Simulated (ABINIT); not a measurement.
**RbH (Fm-3m): a self-consistent loop beyond G0W0, cycle by cycle**

Wanted: G0W0 and self-consistent gaps of RbH (Fm-3m), with the cost of the cycles.

Method: LDA and many-body steps on it, plane waves, in ABINIT 10.8.3.

The database entry behind the starting cell differs from later determinations by our own check (0.1 to 0.3 % short, probably kX units), so it need not match the best structure at ambient conditions.

## 1. Starting point

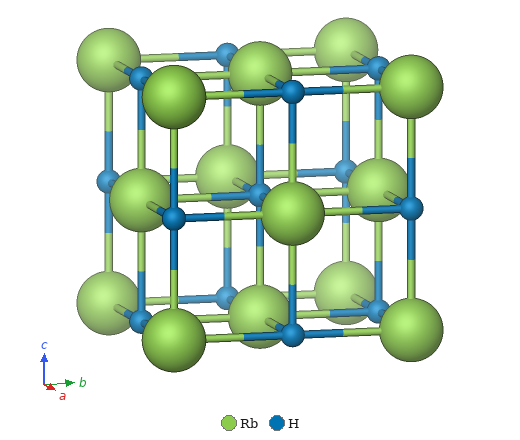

The cell as given, slightly off an axis (rubidium green, hydrogen blue). This picture shows the conventional cell, with its axes. Some periodic images of atoms are drawn too.

The cell and positions come from the Crystallography Open Database and are kept as given unless a step says otherwise.

## 2. Empty states on the mesh, 4×4×4 mesh, 59 bands

This step: ABINIT 10.8.3; DFT, LDA, plane waves, norm-conserving pseudopotentials.

The sums over transitions need many empty states on a uniform mesh; this step solves for them.

run.abi

```
acell 3*1.0 Angstrom
rprim 
  0.000000000000 3.018500000000 3.018500000000
  3.018500000000 0.000000000000 3.018500000000
  3.018500000000 3.018500000000 0.000000000000
ntypat 2
znucl 37 1
natom 2
typat 1 2
xred 
  0.000000000000 0.000000000000 0.000000000000
  0.500000000000 0.500000000000 0.500000000000
pp_dirpath "pseudos"
pseudos "Rb.upf, H.upf"
ecut 31
ngkpt 4 4 4
nshiftk 1
shiftk 0 0 0
kptopt 1
chksymbreak 0
iscf -2
irdden 1
istwfk *1
nband 59
nbdbuf 4
tolwfr 1e-09
nstep 60
prtvol 0
indata_prefix "in"
outdata_prefix "out"
tmpdata_prefix "tmp"
```

On the command line:

```console
> OMP_NUM_THREADS=1 mpirun -n 4 abinit run.abi > log
```

Numbers of over 12 decimals in the logs are rounded to 6 here.

Log:

```text
.Version 10.8.3 of ABINIT. v10.8.2 released Aug 2026.

 Symmetries : space group Fm -3 m (#225); Bravais cF (face-center cubic)
[... echo of the input left out ...]
== DATASET  1 ==================================================================
-   mpi_nproc: 4, omp_nthreads: 1 (-1 if OMP is not activated)

--- !DatasetInfo
iteration_state: {dtset: 1, }
dimensions: {natom: 2, nkpt: 8, mband: 59, nsppol: 1, nspinor: 1, nspden: 1, mpw: 3119, }
cutoff_energies: {ecut:  31.0, pawecutdg:  -1.0, }
[...]
1.45611    1.45611    1.45611    1.47099    1.47099    1.47099    1.53245    1.53245
   1.53245    1.56611    1.56611    1.60895    1.61880    1.61880    1.61880    1.64174
   1.64174    1.64174    1.65831
 prteigrs : prtvol=0 or 1, do not print more k-points.

== END DATASET(S) ==============================================================
================================================================================

 -outvars: echo values of variables after computation  --------
            nband          59
             nkpt           8
          spgroup         225
 [... the other variables as echoed above ...]

 Calculation completed.
```

It took 13 s on 4 MPI ranks of Arm Neoverse V1, shared host; peak memory 0.29 GiB.

This step gave:

```
gap                                                           : 2.536 eV
k of the valence top                                          : 0.5, 0, 0
k of the conduction bottom                                    : 0.5, 0, 0
least direct gap                                              : 2.536 eV
k points computed                                             : 8
lowest point of the top converged band, above the valence top : 44.60 eV
```

On this mesh the gap is 2.536 eV.

The density comes from a self-consistent run that is not shown.

## 3. Screening, 4×4×4 mesh, 55 bands, screening to 106.1 eV

The RPA dielectric matrix is built and inverted for each q.

This step: RPA screening on LDA, plane waves, norm-conserving pseudopotentials.

Changes to run.abi since step 2:

```diff
@@ -20,10 +20,11 @@
 chksymbreak 0
-iscf -2
-irdden 1
 istwfk *1
-nband 59
-nbdbuf 4
-tolwfr 1e-09
-nstep 60
-prtvol 0
+occopt 1
+irdwfk 1
+optdriver 3
+nband 55
+ecuteps 3.9
+inclvkb 2
+awtr 1
+symchi 1
 indata_prefix "in"
```

Log:

```text
.Version 10.8.3 of ABINIT. v10.8.2 released Aug 2026.

 Symmetries : space group Fm -3 m (#225); Bravais cF (face-center cubic)
[... echo of the input left out ...]
== DATASET  1 ==================================================================
-   mpi_nproc: 4, omp_nthreads: 1 (-1 if OMP is not activated)

--- !DatasetInfo
iteration_state: {dtset: 1, }
dimensions: {natom: 2, nkpt: 8, mband: 55, nsppol: 1, nspinor: 1, nspden: 1, mpw: 3119, }
cutoff_energies: {ecut:  31.0, pawecutdg:  -1.0, }
electrons: {nelect:   1.00000000E+01, charge:   0.00000000E+00, occopt:   1.00000000E+00, tsmear:   1.00000000E-02, }

 SCREENING: Calculation of the susceptibility and dielectric matrices

 Based on a program developped by R.W. Godby, V. Olevano, G. Onida, and L. Reining.
 Incorporated in ABINIT by V. Olevano, G.-M. Rignanese, and M. Torrent.
.Using double precision arithmetic ; gwpc =  8

[... cell and pseudopotentials left out ...]
--------------------------------------------------------------------------------

 ==== K-mesh for the wavefunctions ====
 Number of points in the irreducible wedge :     8
[... list of points left out ...]
 Together with 48 symmetry operations and time-reversal symmetry
 yields    64 points in the full Brillouin Zone.

 ==== Q-mesh for the screening function ====
 Number of points in the irreducible wedge :     8
[... list of points left out ...]
 Together with 48 symmetry operations and time-reversal symmetry
 yields    64 points in the full Brillouin Zone.

 setmesh: FFT mesh size selected  =    27x   27x   27
          total number of points  =        19683

 vcoul_init : cutoff-mode = AUXILIARY_FUNCTION
 q-points for optical limit:   1
     1)      0.000010    0.000020    0.000030

- screening: taking advantage of time-reversal symmetry
- Maximum band index for partially occupied states nbvw = 5
- Remaining bands to be divided among processors   nbcw = 50
- Number of bands treated by each node ~12

 Number of electrons calculated from density =   10.0000; Expected =   10.0000
 average of density, n =  0.026940
 r_s =    2.0694
 omega_plasma =   15.8327 [eV]

 calculating chi0 at frequencies [eV] :
  1    0.000000E+00    0.000000E+00
  2    0.000000E+00    1.583272E+01

--------------------------------------------------------------------------------
  q-point number  1        q = ( 0.000000, 0.000000, 0.000000) [r.l.u.]
--------------------------------------------------------------------------------
[... chi0 elements left out ...]
 For q-point:  0.000010 0.000020 0.000030
  dielectric constant =   2.9019
  dielectric constant without local fields =   3.3185

  Average fulfillment of the sum rule on Im[epsilon] for q-point    1 :     76.01  [%]
[... wings left out ...]
  q-point number  2        q = ( 0.250000, 0.000000, 0.000000) [r.l.u.]
--------------------------------------------------------------------------------
[... chi0 elements left out ...]
  Average fulfillment of the sum rule on Im[epsilon] for q-point    2 :     89.76  [%]

 [... 6 further q-points ...]
```

It took 6.6 s on 4 MPI ranks; peak memory 0.53 GiB.

Numbers from this step:

| Quantity | Value |
| --- | --- |
| ε∞ with local fields, on this mesh, along the program's q direction | 2.902 |
| the same without local fields | 3.318 |
| plasma frequency | 15.83 eV |
| plane waves in the screening matrix | 137 |

Local fields lower ε∞ by 13 %.

## 4. G0W0

The self-energy is evaluated for the states that the input lists, and the levels follow from it, in one-shot runs by the linearised quasiparticle equation.

This step: G0W0 on LDA, plane waves, norm-conserving pseudopotentials.

Changes to run.abi since step 3:

```diff
@@ -23,8 +23,17 @@
 irdwfk 1
-optdriver 3
+optdriver 4
 nband 55
+gwcalctyp 0
+ecutsigx 31
+symsigma 1
+nkptgw 2
+kptgw 
+  0.5000000000 0.0000000000 0.0000000000
+  0.0000000000 0.0000000000 0.0000000000
+bdgw 
+  3 8
+  2 9
 ecuteps 3.9
-inclvkb 2
-awtr 1
-symchi 1
+irdscr 1
+ppmodel 1
 indata_prefix "in"
```

Log:

```text
.Version 10.8.3 of ABINIT. v10.8.2 released Aug 2026.

 Symmetries : space group Fm -3 m (#225); Bravais cF (face-center cubic)
[... echo of the input left out ...]
== DATASET  1 ==================================================================
-   mpi_nproc: 4, omp_nthreads: 1 (-1 if OMP is not activated)

--- !DatasetInfo
iteration_state: {dtset: 1, }
dimensions: {natom: 2, nkpt: 8, mband: 55, nsppol: 1, nspinor: 1, nspden: 1, mpw: 3119, }
cutoff_energies: {ecut:  31.0, pawecutdg:  -1.0, }
electrons: {nelect:   1.00000000E+01, charge:   0.00000000E+00, occopt:   1.00000000E+00, tsmear:   1.00000000E-02, }

 SIGMA: Calculation of the GW corrections

 Based on a program developped by R.W. Godby, V. Olevano, G. Onida, and L. Reining.
 Incorporated in ABINIT by V. Olevano, G.-M. Rignanese, and M. Torrent.
.Using double precision arithmetic ; gwpc =  8

[... cell and pseudopotentials left out ...]
--------------------------------------------------------------------------------

 ==== K-mesh for the wavefunctions ====
 Number of points in the irreducible wedge :     8
[... list of points left out ...]
 Together with 48 symmetry operations and time-reversal symmetry
 yields    64 points in the full Brillouin Zone.

 ==== Q-mesh for screening function ====
 Number of points in the irreducible wedge :     8
[... list of points left out ...]
 Together with 48 symmetry operations and time-reversal symmetry
 yields    64 points in the full Brillouin Zone.

 vcoul_init : cutoff-mode = AUXILIARY_FUNCTION
 q-points for optical limit:   1
     1)      0.000010    0.000020    0.000030
 setmesh: FFT mesh size selected  =    45x   45x   45
          total number of points  =        91125

 Number of electrons calculated from density =   10.0000; Expected =   10.0000
 average of density, n =  0.026940
 r_s =    2.0694
 omega_plasma =   15.8327 [eV]

 === KS Band Gaps ===
  >>>> For spin  1
   Minimum direct gap =   2.5356 [eV], located at k-point      :   0.5000  0.0000  0.0000
   Fundamental gap    =   2.5356 [eV], Top of valence bands at :   0.5000  0.0000  0.0000
                                       Bottom of conduction at :   0.5000  0.0000  0.0000
 SIGMA fundamental parameters:
 PLASMON POLE MODEL  1
 number of plane-waves for SigmaX                 3119
 number of plane-waves for SigmaC and W            137
 number of plane-waves for wavefunctions          3119
 number of bands                                    55
 number of independent spin polarizations            1
 number of spinorial components                      1
 number of k-points in IBZ                           8
 number of q-points in IBZ                           8
 number of symmetry operations                      48
 number of k-points in BZ                           64
 number of q-points in BZ                           64
 number of frequencies for dSigma/dE                 9
 frequency step for dSigma/dE [eV]                0.25
 number of omega for Sigma on real axis              0
 max omega for Sigma on real axis  [eV]           0.00
 zcut for avoiding poles [eV]                     0.10

 EPSILON^-1 parameters (SCR file):
 dimension of the eps^-1 matrix on file            137
 dimension of the eps^-1 matrix used               137
 number of plane-waves for wavefunctions          3119
 number of bands                                    55
 number of q-points in IBZ                           8
 number of frequencies                               2
 number of real frequencies                          1
 number of imag frequencies                          1

 matrix elements of self-energy operator (all in [eV])

 Perturbative Calculation

--- !SelfEnergy_ee
iteration_state: {dtset: 1, }
kpoint     : [   0.500,    0.000,    0.000, ]
spin       : 1
KS_gap     :    2.536
QP_gap     :    5.010
Delta_QP_KS:    2.474
data: !SigmaeeData |
     Band     E0 <VxcDFT>   SigX SigC(E0)      Z dSigC/dE  Sig(E)    E-E0       E
        3 -10.629 -15.147 -20.890   3.067   0.778  -0.285 -17.229  -2.082 -12.711
        4 -10.629 -15.147 -20.890   3.067   0.778  -0.285 -17.229  -2.082 -12.711
        5  -0.550 -10.050 -13.445   1.538   0.782  -0.278 -11.502  -1.452  -2.002
        6   1.985  -6.866  -2.799  -2.844   0.836  -0.196  -5.844   1.022   3.007
        7   5.472  -8.410  -3.519  -3.078   0.827  -0.209  -6.910   1.500   6.972
        8   5.472  -8.410  -3.519  -3.078   0.827  -0.209  -6.910   1.500   6.972

--- !SelfEnergy_ee
iteration_state: {dtset: 1, }
kpoint     : [   0.000,    0.000,    0.000, ]
spin       : 1
KS_gap     :    8.543
QP_gap     :   10.961
Delta_QP_KS:    2.418
data: !SigmaeeData |
     Band     E0 <VxcDFT>   SigX SigC(E0)      Z dSigC/dE  Sig(E)    E-E0       E
[...]
7   6.044  -8.470  -3.307  -3.237   0.822  -0.216  -6.886   1.584   7.628
        8   6.044  -8.470  -3.307  -3.237   0.822  -0.216  -6.886   1.584   7.628
        9   6.044  -8.470  -3.307  -3.237   0.822  -0.216  -6.886   1.584   7.628

== END DATASET(S) ==============================================================
================================================================================

 -outvars: echo values of variables after computation  --------
           etotal      0.0000000000E+00
            nband          55
             nkpt           8
          spgroup         225
 [... the other variables as echoed above ...]

 Calculation completed.
```

It took 5 s on 4 MPI ranks; peak memory 0.47 GiB.

Numbers from this step:

```yaml
g0w0_gap_on_the_points_computed: 5.009 eV
starting_gap_on_the_mesh: 2.536 eV
k_of_the_valence_top: 0.5, 0, 0
k_of_the_conduction_bottom: 0.5, 0, 0
z_at_the_valence_top: 0.782
z_at_the_conduction_bottom: 0.836
least_direct_g0w0_gap_on_the_computed_points: 5.009 eV
```

The gap on the mesh goes from 2.54 eV to 5.01 eV, a correction of +2.47 eV.

## 5. evGW0, cycle 1

This step: evGW0 on LDA, plane waves, norm-conserving pseudopotentials.

Changes to run.abi since step 4:

```diff
@@ -25,12 +25,24 @@
 nband 55
-gwcalctyp 0
+gwcalctyp 10
 ecutsigx 31
 symsigma 1
-nkptgw 2
+nkptgw 8
 kptgw 
+  0.0000000000 0.0000000000 0.0000000000
+  0.2500000000 0.0000000000 0.0000000000
   0.5000000000 0.0000000000 0.0000000000
-  0.0000000000 0.0000000000 0.0000000000
+  0.2500000000 0.2500000000 0.0000000000
+  0.5000000000 0.2500000000 0.0000000000
+  -0.2500000000 0.2500000000 0.0000000000
+  0.5000000000 0.5000000000 0.0000000000
+  -0.2500000000 0.5000000000 0.2500000000
 bdgw 
-  3 8
-  2 9
+  1 11
+  1 11
+  1 11
+  1 11
+  1 11
+  1 11
+  1 11
+  1 11
 ecuteps 3.9
```

Log:

```text
.Version 10.8.3 of ABINIT. v10.8.2 released Aug 2026.

 Symmetries : space group Fm -3 m (#225); Bravais cF (face-center cubic)
[... echo of the input left out ...]
== DATASET  1 ==================================================================
-   mpi_nproc: 4, omp_nthreads: 1 (-1 if OMP is not activated)

--- !DatasetInfo
iteration_state: {dtset: 1, }
dimensions: {natom: 2, nkpt: 8, mband: 55, nsppol: 1, nspinor: 1, nspden: 1, mpw: 3119, }
cutoff_energies: {ecut:  31.0, pawecutdg:  -1.0, }
electrons: {nelect:   1.00000000E+01, charge:   0.00000000E+00, occopt:   1.00000000E+00, tsmear:   1.00000000E-02, }

 SIGMA: Calculation of the GW corrections

 Based on a program developped by R.W. Godby, V. Olevano, G. Onida, and L. Reining.
 Incorporated in ABINIT by V. Olevano, G.-M. Rignanese, and M. Torrent.
.Using double precision arithmetic ; gwpc =  8

[... cell and pseudopotentials left out ...]
--------------------------------------------------------------------------------

 ==== K-mesh for the wavefunctions ====
 Number of points in the irreducible wedge :     8
[... list of points left out ...]
 Together with 48 symmetry operations and time-reversal symmetry
 yields    64 points in the full Brillouin Zone.

 ==== Q-mesh for screening function ====
 Number of points in the irreducible wedge :     8
[... list of points left out ...]
 Together with 48 symmetry operations and time-reversal symmetry
 yields    64 points in the full Brillouin Zone.

 vcoul_init : cutoff-mode = AUXILIARY_FUNCTION
 q-points for optical limit:   1
     1)      0.000010    0.000020    0.000030
 setmesh: FFT mesh size selected  =    45x   45x   45
          total number of points  =        91125

 Number of electrons calculated from density =   10.0000; Expected =   10.0000
[...]
QP_gap     :    7.678
Delta_QP_KS:    2.679
data: !SigmaeeData |
     Band     E_DFT   <VxcDFT>   E(N-1)  <Hhartree>   SigX  SigC[E(N-1)]    Z     dSigC/dE  Sig[E(N)]  DeltaE  E(N)_pert E(N)_diago
[...]
--- !SelfEnergy_ee
iteration_state: {dtset: 1, }
kpoint     : [  -0.250,    0.500,    0.250, ]
spin       : 1
KS_gap     :    5.007
QP_gap     :    7.544
Delta_QP_KS:    2.537
data: !SigmaeeData |
     Band     E_DFT   <VxcDFT>   E(N-1)  <Hhartree>   SigX  SigC[E(N-1)]    Z     dSigC/dE  Sig[E(N)]  DeltaE  E(N)_pert E(N)_diago
[...]
10     9.203    -8.641     9.203    17.844    -3.308    -3.503     0.803    -0.245    -7.171     1.469    10.672    11.033
       11     9.321   -10.817     9.321    20.138    -5.039    -3.550     0.789    -0.267    -9.058     1.759    11.080    11.549

 New Fermi energy :        1.471917E-02 Ha ,    4.005291E-01 eV
 New Exchange energy :    -3.760147E+00 Ha ,   -1.023188E+02 eV

 === QP Band Gaps ===
  >>>> For spin  1
   Minimum direct gap =   5.6142 [eV], located at k-point      :   0.5000  0.0000  0.0000
   Fundamental gap    =   5.6142 [eV], Top of valence bands at :   0.5000  0.0000  0.0000
                                       Bottom of conduction at :   0.5000  0.0000  0.0000

 writing QP data on file : out_QPS

 Convergence of QP corrections
 >>>>> For spin  1 <<<<<
.  kptgw no:  1; Maximum DeltaE = (  -5.470  -0.646) for band index:  1
.  kptgw no:  2; Maximum DeltaE = (  -3.042  -8.297) for band index:  1
.  kptgw no:  3; Maximum DeltaE = (   2.118   0.000) for band index: 11
[...]
.  kptgw no:  7; Maximum DeltaE = (   2.128  -0.000) for band index: 11
.  kptgw no:  8; Maximum DeltaE = (   1.506  -3.273) for band index:  1

== END DATASET(S) ==============================================================
================================================================================

 -outvars: echo values of variables after computation  --------
           etotal      0.0000000000E+00
            nband          55
             nkpt           8
          spgroup         225
 [... the other variables as echoed above ...]

 Calculation completed.
```

Run time: 33 s. Hardware: 4 MPI ranks; peak memory 1.1 GiB; 2.2 min of CPU time.

This step gave:

```yaml
quasiparticle_gap_on_the_mesh: 5.615 eV
gap_of_the_density_functional_on_the_mesh: 2.536 eV
k_of_the_valence_top: 0.5, 0, 0
k_of_the_conduction_bottom: 0.5, 0, 0
z_at_the_valence_top: 0.782
z_at_the_conduction_bottom: 0.836
least_direct_quasiparticle_gap_on_the_computed_points: 5.615 eV
```

Against G0W0 in ABINIT (4×4×4 mesh, 55 bands, screening to 106.1 eV, Godby-Needs plasmon pole), the gap moves by +0.606 eV. This first cycle still uses the starting levels; it takes the full correction, at all points of the mesh, and its linearised value is 5.009 eV.

## 6. evGW0, cycle 2

The corrected levels of the last cycle go back in.

Changes to run.abi since step 5:

```diff
@@ -50,2 +50,3 @@
 ppmodel 1
+irdqps 1
 indata_prefix "in"
```

Log:

```text
.Version 10.8.3 of ABINIT. v10.8.2 released Aug 2026.

 Symmetries : space group Fm -3 m (#225); Bravais cF (face-center cubic)
[... echo of the input left out ...]
== DATASET  1 ==================================================================
-   mpi_nproc: 4, omp_nthreads: 1 (-1 if OMP is not activated)

--- !DatasetInfo
iteration_state: {dtset: 1, }
dimensions: {natom: 2, nkpt: 8, mband: 55, nsppol: 1, nspinor: 1, nspden: 1, mpw: 3119, }
cutoff_energies: {ecut:  31.0, pawecutdg:  -1.0, }
[...]
.  kptgw no:  6; Maximum DeltaE = (   0.237   0.083) for band index:  1
.  kptgw no:  7; Maximum DeltaE = (   1.900   0.133) for band index:  1
.  kptgw no:  8; Maximum DeltaE = (-129.364 -38.014) for band index:  1

== END DATASET(S) ==============================================================
================================================================================

 -outvars: echo values of variables after computation  --------
           etotal      0.0000000000E+00
            nband          55
             nkpt           8
          spgroup         225
 [... the other variables as echoed above ...]

 Calculation completed.
```

Wall time 33 s (4 MPI ranks); peak memory 1.1 GiB; 2.2 min of CPU time.

This step gave:

| Item | Value |
| --- | --- |
| quasiparticle gap on the mesh | 5.404 eV |
| gap of the density functional on the mesh | 2.536 eV |
| k of the valence top | 0.5, 0, 0 |
| k of the conduction bottom | 0.5, 0, 0 |
| least direct quasiparticle gap on the computed points | 5.404 eV |

Against the cycle before, the gap moves by −0.211 eV.

[end of part 1 of 3]

[Paths, hosts, dates, memory and timing lines, banners, echoed tables and standing remarks are left out of the program output.]

[Logs are printed without paths, hosts, clocks, repeated set-up lines and the standing remarks that a program may print on its own settings, such as how far it seeks lower states.]

[Runs of the session that timed out or met a known fault of the program may be left out.]

[Hosts, paths, dates, database ids (printed as entryN), source tags and the programs' standing remarks are cut or masked in the printed files.]

[G0W0 gaps are taken among the corrected bands and points alone; a level outside them can change the order at an edge.]

[Where the unnamed code stands beside ABINIT at settings called matched, ABINIT's density can come from a denser mesh and the files from another edition; pairs whose starting gaps differed by over 0.03 eV were left out, so agreement reads better than it is.]
